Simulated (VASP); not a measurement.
# CaCu2S2: optical spectrum, part 3 of 3

Wanted: where CaCu2S2 absorbs light, and how strongly it screens. The cell has space group P-3m1. The start is a cell from a database of measured crystal structures.

VASP 6.6.1, plane waves and PAW; the level of theory is named at each step.

Still holding for the runs below: This run has no spin polarisation, although Cu can carry a moment.

So far. Step 2 (Ground state): The cell has a gap of 1.10 eV on this mesh. Forces of up to 0.26 eV/Å remain in these settings. Step 4 (Static response with local fields): The mean electronic (clamped-ion) dielectric constant is 8.32. No finer mesh was run, so at a direct gap of this size the value isn't shown to be converged.

## 5. Spectrum at r2SCAN

This step: r2SCAN, no spin polarisation; plane waves and PAW (Cu, Ca_sv, S) (VASP 6.6.1).

The spectrum is made again with r2SCAN.

The input, INCAR:

```
SYSTEM = CaCu2S2
PREC = Accurate
ENCUT = 400
EDIFF = 1E-07
NELM = 100
ISMEAR = 0
SIGMA = 0.05
LREAL = .FALSE.
ALGO = Normal
METAGGA = R2SCAN
LASPH = .TRUE.
NBANDS = 64
LWAVE = .FALSE.
LCHARG = .FALSE.
KPAR = 4
LOPTICS = .TRUE.
NEDOS = 2000
CSHIFT = 0.2
```

The input, POSCAR:

```
CaCu2S2
1.0
    3.9399999606      0.0000000000      0.0000000000
   -1.9699999803      3.4121400568      0.0000000000
    0.0000000000      0.0000000000      6.5230000000
Cu Ca S
2 1 2
Direct
    0.6666666667      0.3333333333      0.6235100000
    0.3333333333      0.6666666667      0.3764900000
    0.0000000000      0.0000000000      0.0000000000
    0.6666666667      0.3333333333      0.2537000000
    0.3333333333      0.6666666667      0.7463000000
```

The input, KPOINTS:

```
Automatic mesh
0
Gamma
9 9 5
0 0 0
```

PAW data sets: Cu, Ca_sv and S (PBE family, release 64).

Launch:

```console
$ mpirun -np 4 vasp_std
```

The program printed:

```text
[banner, memory and clock lines left out]
running    4 mpi-ranks, on    1 nodes
 distrk:  each k-point on    1 cores,    4 groups
 distr:  one band on    1 cores,    1 groups

 POSCAR found type information on POSCAR CuCaS
 POSCAR found :  3 types and       5 ions
|                                                                             |
|               ----> ADVICE to this user running VASP <----                  |
|                                                                             |
|     You enforced a specific xc type in the INCAR file but a different       |
|     [... a line on the potential file left out ...]
|     I HOPE YOU KNOW WHAT YOU ARE DOING!                                     |
|                                                                             |

 LDA part: xc-table for (None), standard interpolation
 POSCAR, INCAR and KPOINTS ok, starting setup
 FFT: planning ... GRIDC
 FFT: planning ... GRID_SOFT
 FFT: planning ... GRID
 WAVECAR not read
 entering main loop
       N       E                     dE             d eps       ncg     rms          rms(c)
DAV:   1     0.333102834771E+03    0.33310E+03   -0.13978E+04  7296   0.709E+02
DAV:   2    -0.755719539839E+01   -0.34066E+03   -0.30189E+03  6728   0.219E+02
DAV:   3    -0.580628834361E+02   -0.50506E+02   -0.41934E+02  7256   0.736E+01
DAV:   4    -0.602798784274E+02   -0.22170E+01   -0.21765E+01  9232   0.176E+01
DAV:   5    -0.603497302258E+02   -0.69852E-01   -0.69762E-01  8584   0.283E+00    0.145E+01
DAV:   6    -0.543782654662E+02    0.59715E+01   -0.26705E+01  9920   0.661E+01    0.138E+01
DAV:   7    -0.502958622969E+02    0.40824E+01   -0.62333E+00  9048   0.417E+01    0.637E+00
DAV:   8    -0.504634072075E+02   -0.16754E+00   -0.26581E+00  9128   0.232E+01    0.417E+00
DAV:   9    -0.501880872642E+02    0.27532E+00   -0.81953E-01  9208   0.118E+01    0.515E-01
DAV:  10    -0.501934881489E+02   -0.54009E-02   -0.56154E-02  9808   0.104E+00    0.387E-01
DAV:  11    -0.501922969975E+02    0.11912E-02   -0.14375E-03 10560   0.293E-01    0.272E-01
DAV:  12    -0.501911508568E+02    0.11461E-02   -0.20318E-03  9864   0.664E-01    0.683E-02
DAV:  13    -0.501912499070E+02   -0.99050E-04   -0.58622E-04 10576   0.139E-01    0.489E-02
DAV:  14    -0.501912462449E+02    0.36620E-05   -0.31584E-05  9096   0.250E-02    0.416E-02
DAV:  15    -0.501912329170E+02    0.13328E-04   -0.23520E-05  9664   0.754E-02    0.121E-02
DAV:  16    -0.501912352437E+02   -0.23267E-05   -0.59639E-06 10064   0.116E-02    0.320E-03
DAV:  17    -0.501912350628E+02    0.18092E-06   -0.73046E-07  9640   0.864E-03    0.192E-03
DAV:  18    -0.501912351299E+02   -0.67082E-07   -0.28088E-08  4528   0.586E-04
   1 F= -.50191235E+02 E0= -.50191235E+02  d E =-.107429E-11
 optical routines
 imaginary and real dielectric function
 direction            1
 direction            2
 direction            3
```

Run time: 1.9 min. Hardware: 4 MPI ranks of Intel Xeon 6975P-C (Granite Rapids), shared host; peak memory 1.6 GiB; 7.4 min of CPU time.

Parts of OUTCAR (step 5):

```text
   NELECT =      44.0000    total number of electrons

 E-fermi :   5.6217

 k-point     1 :       0.0000    0.0000    0.0000
  band No.  band energies     occupation
    ...
     18       4.7820      2.00000
     19       4.7822      2.00000
     20       5.2817      2.00000
     21       5.4056      2.00000
     22       5.4057      2.00000
     23       6.9718      0.00000
     24       8.0555      0.00000
     25       8.5389      0.00000
     26       9.0543      0.00000
     27       9.0543      0.00000
    ...

  Total       -1.3293980     -1.3293980     -1.1652566      0.0000000      0.0000000     -0.0000000
  in kB      -24.2881902    -24.2881902    -21.2893163      0.0000000      0.0000000     -0.0000000
  external PRESSURE =     -23.2885656 kB  Pullay stress =       0.0000000 kB

 POSITION                                       TOTAL-FORCE (eV/Angst)
 -----------------------------------------------------------------------------------
      1.97000      1.13738      4.06716         0.000000      0.000000     -0.042320
     -0.00000      2.27476      2.45584        -0.000000      0.000000      0.042320
      0.00000      0.00000      0.00000         0.000000      0.000000     -0.000000
      1.97000      1.13738      1.65489         0.000000      0.000000      0.358347
     -0.00000      2.27476      4.86811         0.000000      0.000000     -0.358347
 -----------------------------------------------------------------------------------
    total drift:                               -0.000000      0.000000      0.000000

  FREE ENERGIE OF THE ION-ELECTRON SYSTEM (eV)
  ---------------------------------------------------
  free  energy   TOTEN  =       -50.1912351299 eV

  energy  without entropy=      -50.1912351299  energy(sigma->0) =      -50.19123513

 plasma frequency squared (from intraband transitions) (eV^2)
  --------------------------------------------------------------------------------------
       0.000       0.000       0.000
       0.000       0.000       0.000
       0.000       0.000       0.000

[... 8 parts as in an earlier step ...]

[... 8 further parts left out ...]
```

The PAW data sets were made with PBE, which is usual practice but a small mismatch for other functionals.

Numbers from this step:

- free energy (TOTEN): -50.1912 eV
- Fermi energy: 5.622 eV
- pressure: -2.329 GPa
- gap on the k-mesh: 1.566 eV
- least direct gap on the k-mesh: 1.566 eV

The imaginary dielectric function has structure finer than the step of the table below, so its rows give means over 1 eV, whole bins alone (the curve runs from 0 to 25.0 eV). Peaks (eV: height): xx 4.0: 7.58, 7.5: 7.29; zz 3.4: 9.09, 7.5: 7.91.

Absorption under the direct gap is the tail of the CSHIFT broadening, and fine structure depends on the mesh. Table of imaginary dielectric function by photon energy; means over each step:

```csv
photon energy (eV),xx,zz
1,0.219,0.206
2,1.13,1.14
3,4.59,5.72
4,6.97,7.05
5,6.20,6.35
6,5.33,5.84
7,7.07,6.60
8,6.64,6.59
9,5.60,5.07
10,3.30,3.37
11,2.17,2.23
12,1.84,1.95
13,1.58,1.50
14,1.20,1.22
15,0.937,1.01
16,0.763,0.934
17,0.701,0.780
18,0.595,0.531
19,0.514,0.371
20,0.381,0.334
21,0.312,0.308
22,0.274,0.279
23,0.249,0.254
24,0.266,0.256
```

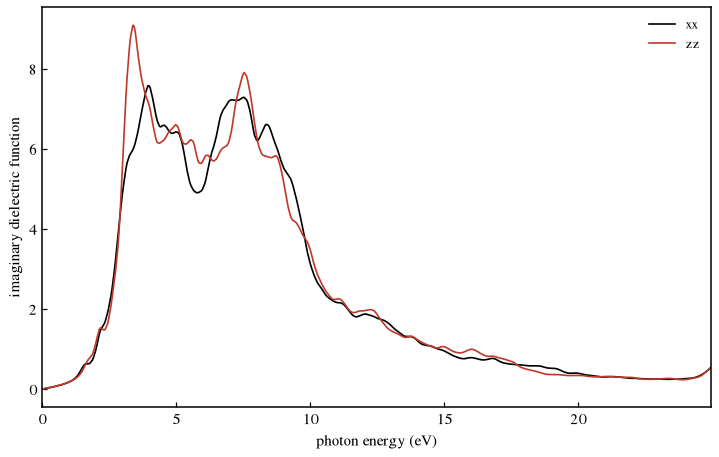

Imaginary dielectric function, plotted against photon energy.

The real dielectric function by photon energy:

```csv
photon energy (eV),xx,zz
0,7.38,7.63
1,7.75,8.01
2,9.07,9.39
3,9.92,12.1
4,6.00,4.87
5,3.89,4.00
6,4.08,3.22
7,2.75,3.11
8,0.475,-0.445
9,-1.31,-1.64
10,-2.17,-1.80
11,-1.12,-1.03
12,-0.688,-0.678
13,-0.756,-0.744
14,-0.597,-0.520
15,-0.394,-0.297
16,-0.125,-0.151
17,-0.0730,-0.164
18,0.0797,-0.102
19,0.139,0.129
20,0.238,0.290
21,0.388,0.415
22,0.497,0.497
23,0.634,0.652
24,0.822,0.820
```

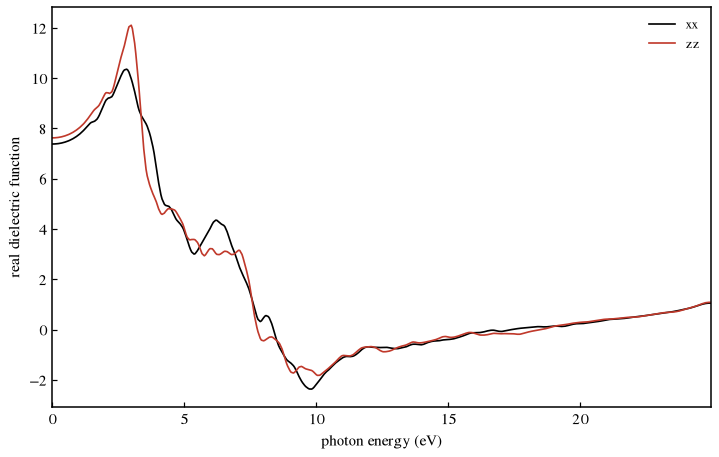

Real dielectric function against photon energy.

## 6. Spectrum at LDA

This step: LDA, no spin polarisation; plane waves and PAW (Cu, Ca_sv, S) (VASP 6.6.1).

The spectrum is made again with LDA.

INCAR, as its differences from that of step 5:

```diff
@@ -9,5 +9,5 @@
 ALGO = Normal
-METAGGA = R2SCAN
+GGA = CA
+NBANDS = 64
 LASPH = .TRUE.
-NBANDS = 64
 LWAVE = .FALSE.
```

POSCAR is that of step 5.

KPOINTS is that of step 5.

Launch:

```console
$ mpirun -np 4 vasp_std
```

The program printed:

```text
[banner, memory and clock lines left out]
running    4 mpi-ranks, on    1 nodes
 distrk:  each k-point on    1 cores,    4 groups
 distr:  one band on    1 cores,    1 groups

 POSCAR found type information on POSCAR CuCaS
 POSCAR found :  3 types and       5 ions
 [... a notice as in an earlier step ...]

 LDA part: xc-table for (Slater(with rela. corr.)+CA(PZ))
 , standard interpolation
 POSCAR, INCAR and KPOINTS ok, starting setup
 FFT: planning ... GRIDC
 FFT: planning ... GRID_SOFT
 FFT: planning ... GRID
 WAVECAR not read
 entering main loop
       N       E                     dE             d eps       ncg     rms          rms(c)
DAV:   1     0.349777799259E+03    0.34978E+03   -0.13649E+04  7304   0.689E+02
DAV:   2     0.203616617601E+02   -0.32942E+03   -0.29157E+03  6744   0.212E+02
DAV:   3    -0.268770758214E+02   -0.47239E+02   -0.39034E+02  7240   0.703E+01
DAV:   4    -0.289240670316E+02   -0.20470E+01   -0.20145E+01  9048   0.167E+01
DAV:   5    -0.289940592549E+02   -0.69992E-01   -0.69863E-01  8768   0.267E+00    0.154E+01
DAV:   6    -0.309035199026E+02   -0.19095E+01   -0.26631E+01  9152   0.673E+01    0.138E+01
DAV:   7    -0.262787687657E+02    0.46248E+01   -0.74972E+00  8792   0.433E+01    0.451E+00
DAV:   8    -0.262414596680E+02    0.37309E-01   -0.17604E+00  9360   0.186E+01    0.323E+00
DAV:   9    -0.260880558610E+02    0.15340E+00   -0.60696E-01  9272   0.101E+01    0.698E-01
DAV:  10    -0.260816872375E+02    0.63686E-02   -0.47622E-02 10136   0.196E+00    0.179E-01
DAV:  11    -0.260819245152E+02   -0.23728E-03   -0.37918E-03 10128   0.206E-01    0.136E-01
DAV:  12    -0.260818534709E+02    0.71044E-04   -0.22765E-04 11008   0.167E-01    0.309E-02
DAV:  13    -0.260818636557E+02   -0.10185E-04   -0.59238E-05 10224   0.555E-02    0.281E-02
DAV:  14    -0.260818566224E+02    0.70333E-05   -0.77565E-06 10072   0.308E-02    0.189E-02
DAV:  15    -0.260818538684E+02    0.27539E-05   -0.20670E-06 10128   0.193E-02    0.109E-02
DAV:  16    -0.260818533504E+02    0.51808E-06   -0.15370E-06 10888   0.104E-02    0.202E-03
DAV:  17    -0.260818533053E+02    0.45055E-07   -0.10296E-07  4520   0.433E-03
   1 F= -.26081853E+02 E0= -.26081853E+02  d E =-.157607E-10
 optical routines
 imaginary and real dielectric function
 recalculating local potential from charge density
 direction            1
 direction            2
 direction            3
```

Run time: 29 s. Hardware: 4 MPI ranks; peak memory 1.6 GiB.

Parts of OUTCAR (step 6):

```text
   NELECT =      44.0000    total number of electrons

 E-fermi :   5.4037

 k-point     1 :       0.0000    0.0000    0.0000
  band No.  band energies     occupation
    ...
     18       4.5156      2.00000
     19       4.5156      2.00000
     20       5.0591      2.00000
     21       5.2038      2.00000
     22       5.2038      2.00000
     23       6.1925      0.00000
     24       7.3835      0.00000
     25       7.8960      0.00000
     26       8.4075      0.00000
     27       8.4075      0.00000
    ...

  Total       -4.2478543     -4.2478543     -4.2025792      0.0000000      0.0000000      0.0000000
  in kB      -77.6085828    -77.6085828    -76.7814038      0.0000000      0.0000000      0.0000000
  external PRESSURE =     -77.3328564 kB  Pullay stress =       0.0000000 kB

 POSITION                                       TOTAL-FORCE (eV/Angst)
 -----------------------------------------------------------------------------------
      1.97000      1.13738      4.06716         0.000000      0.000000     -0.049254
     -0.00000      2.27476      2.45584        -0.000000     -0.000000      0.049254
      0.00000      0.00000      0.00000         0.000000      0.000000      0.000000
      1.97000      1.13738      1.65489         0.000000      0.000000      0.521067
     -0.00000      2.27476      4.86811         0.000000     -0.000000     -0.521067
 -----------------------------------------------------------------------------------
    total drift:                               -0.000000      0.000000      0.000000

  FREE ENERGIE OF THE ION-ELECTRON SYSTEM (eV)
  ---------------------------------------------------
  free  energy   TOTEN  =       -26.0818533053 eV

  energy  without entropy=      -26.0818533053  energy(sigma->0) =      -26.08185331

 plasma frequency squared (from intraband transitions) (eV^2)
  --------------------------------------------------------------------------------------
       0.000       0.000       0.000
       0.000       0.000      -0.000
       0.000       0.000       0.000

[... 8 parts as in an earlier step ...]

[... 8 further parts left out ...]
```

The PAW data sets were made with PBE, though LDA sets exist; this is a small mismatch.

This step gave:

- free energy (TOTEN): -26.08 eV
- Fermi energy: 5.404 eV
- pressure: -7.733 GPa
- gap on the k-mesh: 0.9887 eV
- least direct gap on the k-mesh: 0.9887 eV

The imaginary dielectric function has structure finer than the step of the table below, so its rows give means over 2 eV, whole bins alone (the curve runs from 0 to 25.0 eV). Peaks (eV: height): xx 3.6: 8.85, 6.6: 8.02; zz 3.0: 10.8, 6.9: 8.45.

Absorption under the direct gap is the tail of the CSHIFT broadening, and fine structure depends on the mesh. Imaginary dielectric function against photon energy; means over each step:

```csv
photon energy (eV),xx,zz
2,3.35,3.65
4,7.62,8.11
6,7.11,7.35
8,6.22,5.72
10,2.61,2.70
12,1.63,1.65
14,0.977,1.03
16,0.728,0.839
18,0.540,0.423
20,0.350,0.327
22,0.277,0.280
```

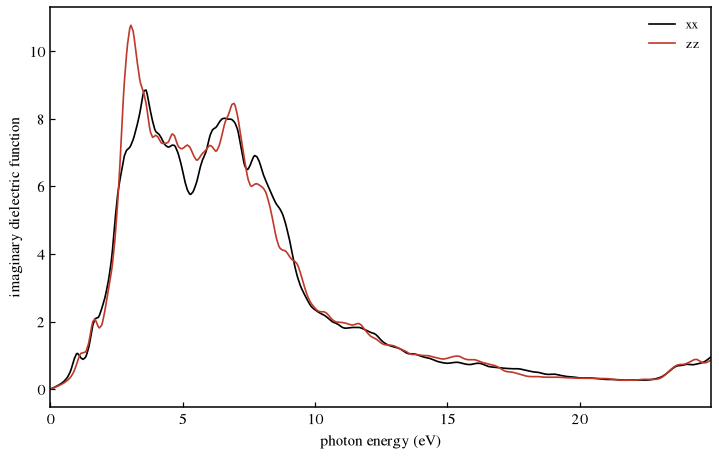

Imaginary dielectric function, plotted against photon energy.

The real dielectric function by photon energy:

```csv
photon energy (eV),xx,zz
0,9.14,9.37
2,10.8,11.4
4,4.97,4.86
6,3.79,2.73
8,-1.11,-1.19
10,-1.64,-1.55
12,-0.836,-0.960
14,-0.445,-0.352
16,-0.00896,-0.158
18,0.106,0.0579
20,0.357,0.402
22,0.667,0.680
24,0.913,0.941
```

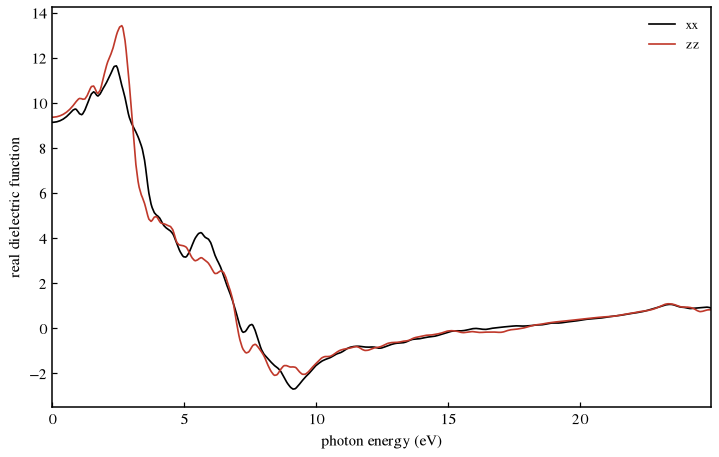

Real dielectric function against photon energy.

## 7. Results

| Quantity | Value |
| --- | --- |
| PBE, independent particles | eps xx at zero frequency 8.64, centre of weight of eps2 xx, over the range kept, at 7.53 eV, mesh 9×9×5 |
| r2SCAN, independent particles | eps xx at zero frequency 7.38, centre of weight of eps2 xx, over the range kept, at 8.00 eV, mesh 9×9×5 |
| LDA, independent particles | eps xx at zero frequency 9.14, centre of weight of eps2 xx, over the range kept, at 7.44 eV, mesh 9×9×5 (not shown to be converged at so small a direct gap) |
| PBE, with local fields | eps 8.27, 8.27, 8.40 |

**Reading.** Local fields, and the bands above those summed, take the mean static value from 8.73 to 8.32. Excitons and quasiparticle shifts are absent, so the onset tends to lie too low and its shape can differ. The atoms weren't relaxed and carry forces of up to 0.26 eV/Å at PBE in the first static run, so the numbers belong to the given coordinates, and a relaxation would change them.

[Lines on the potential files, build, host, timing and source positions are cut from VASP's logs without a mark.]

[Logs are printed without paths, hosts, clocks, repeated set-up lines and the standing remarks that a program may print on its own settings, such as how far it seeks lower states.]

[Hosts, paths, dates, database ids (printed as entryN), source tags and the programs' standing remarks are cut or masked in the printed files.]
